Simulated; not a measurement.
## K$_{2}$HgSbCl$_{6}$: an electron-density study

Space group Fm-3m; the calculation finds a residual pressure of about −3 GPa at this fixed cell. It comes out metallic: the primitive cell's electron count is odd and spin wasn't tried, so the real compound may order its spins or charges. The cell comes from a database of computed structures, not from a measurement.

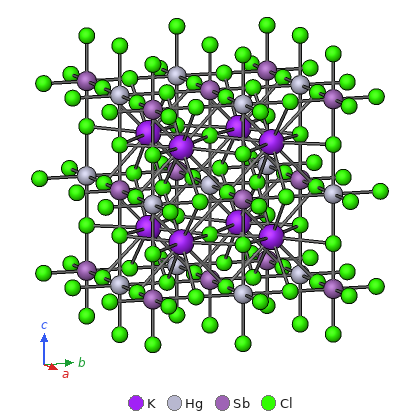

The conventional cell.

Input

```
crystal:
  lattice:
    - [0.0, 5.520333, 5.520333]
    - [5.520333, 0.0, 5.520333]
    - [5.520333, 5.520333, 0.0]
  atoms:
    - { symbol: K, position: [0.75, 0.75, 0.75] }
    - { symbol: K, position: [0.25, 0.25, 0.25] }
    - { symbol: Hg, position: [0.5, 0.5, 0.5] }
    - { symbol: Sb, position: [0.0, 0.0, 0.0] }
    - { symbol: Cl, position: [0.761136, 0.238864, 0.238864] }
    - { symbol: Cl, position: [0.238864, 0.238864, 0.761136] }
    - { symbol: Cl, position: [0.238864, 0.761136, 0.761136] }
    - { symbol: Cl, position: [0.238864, 0.761136, 0.238864] }
    - { symbol: Cl, position: [0.761136, 0.238864, 0.761136] }
    - { symbol: Cl, position: [0.761136, 0.761136, 0.238864] }
basis:
  ecutwfc: 420
  fft_grid_basis: typed
kpoints:
  mp_grid: { grid: [4, 4, 4] }
hamiltonian:
  xc: lda
  pseudopotentials: { kind: paw }
scf:
  occupations: { method: gaussian, width: 0.05 }
output:
  forces: true
  stress: true
  eigenvalues: true
  bader: true
  write_density: true
  volumetric_format: npy
  elf: true
```

Launched as:

```sh
dft run input.yaml --threads 2 --pin off --max-ram 4096MiB --backend cpu --events-out ev --progress --plain --runs-dir out
```

The picture shows the conventional cell (a = 11.04 Å, b = 11.04 Å, c = 11.04 Å, α = 90.00°, β = 90.00°, γ = 90.00°).

Theory: DFT LDA, scalar-relativistic, plane waves, PAW.

Core electrons are frozen (PAW), so the maps are meaningful between the atoms, not at the nuclei.

## 1. Bonding charge

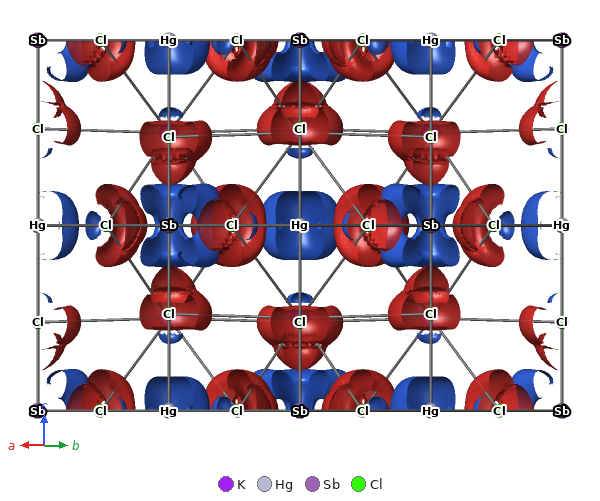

*Bonding charge density, ρ(crystal) − Σ ρ(neutral atoms): red surfaces at +0.02 and blue ones at −0.02 e/Å³, in the conventional cell seen along [110] (the regions close to the nuclei are left out). Cores are masked to 1.0 Å (K), 0.9 Å (Hg), 0.9 Å (Sb) and 0.7 Å (Cl).*

Read the map: where is density gained and where lost?

Answer. Cl–Sb (2.64 Å): Δρ is +0.04 e/Å³ at the midpoint.
Cl–Hg (2.88 Å): Δρ is +0.009 e/Å³ at the midpoint, so little or no bond charge builds up halfway.
Over the whole cell, outside the masked cores, the largest gain, 0.06 e/Å³, lies 1.1 Å from a chlorine nucleus and 1.6 Å from an antimony one, and the largest loss, 0.05 e/Å³, lies 1.1 Å from an antimony nucleus.
In all about 0.16 e an atom is rearranged against the free atoms.
Bader charges: K +0.92, Hg +0.43, Sb +1.50 and Cl −0.63 e.

## 2. States by energy

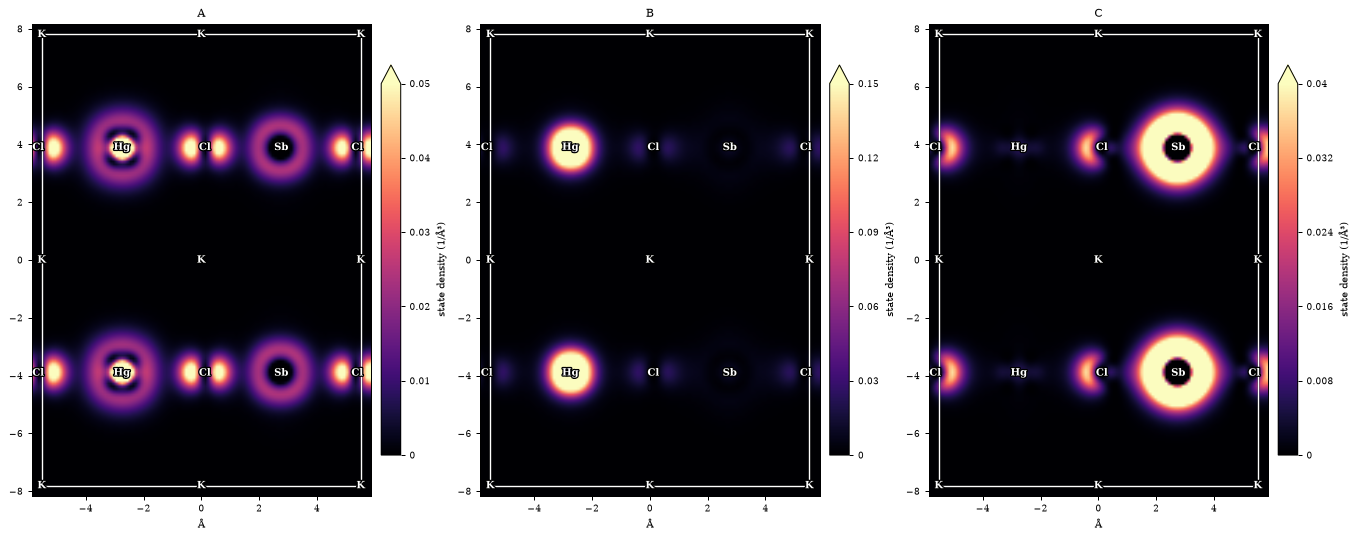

K$_{2}$HgSbCl$_{6}$: densities of the states in three energy windows, on the (110) plane of the conventional cell.

Match the panels to the energy ranges (zero at the Fermi level): −9.51 to −9.27 eV, −6.2 to −4.1 eV and −1.2 to 0.0 eV.

Answer. Panel A: −1.2 to 0.0 eV, the filled states just under the Fermi level, mainly Cl 3p (50 %), Hg 6s (25 %) and Sb 5s (10 %).
Panel B: −6.2 to −4.1 eV, the lower third of the occupied valence band, mainly Hg 5d (60 %), Cl 3p (30 %) and Sb 5p (10 %).
Panel C: −9.51 to −9.27 eV, a separate group of bands, mainly Sb 5s (60 %), Cl 3p (25 %) and Cl 3s (10 %).
The characters are Löwdin shares on a minimal set of atomic orbitals.

## 3. Moving an atom

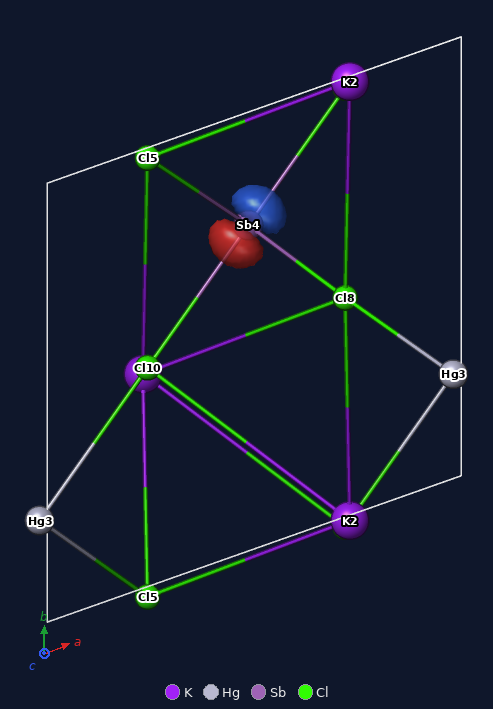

K$_{2}$HgSbCl$_{6}$: one atom of the 10-atom cell (and its periodic copies) was moved a little. Density after less density before, blue at +0.6 and red at −0.6 e/Å³, seen along the c axis; cell a = 7.81 Å, b = 7.81 Å, c = 7.81 Å, α = 60.00°, β = 60.00°, γ = 60.00°. The lobes lie largely inside the PAW sphere, where the density is a smoothed one.

Which atom moved, and which way?

Answer. Sb4 moved towards the blue lobe, up and to the right in the picture. In the run the shift was 0.05 Å along [1 1 −1] in the axes of the cell drawn.

How much does the computed force on the atom change?

Answer. The force on it changes by 0.38 eV/Å along the move, against it: a stiffness of about 7.6 eV/Å² for this sublattice shift.

Run times: 51 s (base cell), 12 s (state densities) and 67 s (moved atom), on 2 threads of Arm Neoverse N1 (shared host).
